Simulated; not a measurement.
# Structure of BaGe₂

BaGe₂ (space group I4₁/amd, No. 141), with a = 4.718 Å and c = 14.611 Å. The picture shows the structure after relaxing cell and atoms with PBEsol.

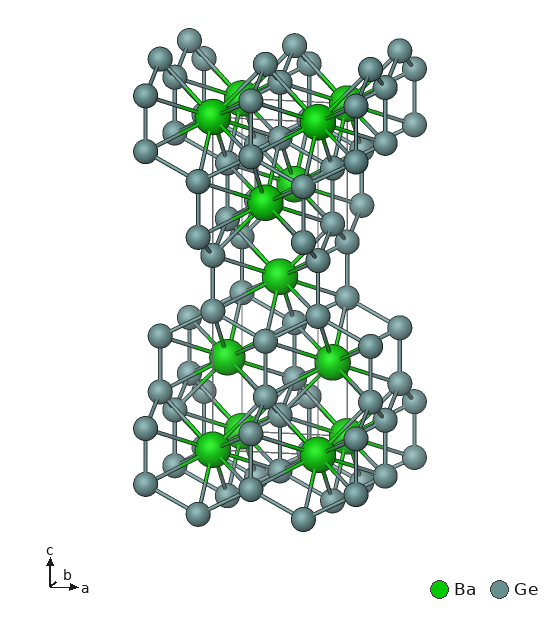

The frame is the conventional cell. Atoms beyond the cell are drawn where they complete the neighbours of those inside.

**How many Ge atoms surround each Ba, and how far away?** Twelve Ge, four at 3.39 Å and eight at 3.55 Å.

**And seen from Ge: to which atoms is it bound?** To six Ba and three Ge.

Cost of the run (cell relaxation, PBEsol, BaGe2, 6 atoms, k-mesh 10×10×10, cutoff 420 eV): 54 s of wall time on 4 threads of Arm Neoverse V1, shared host.
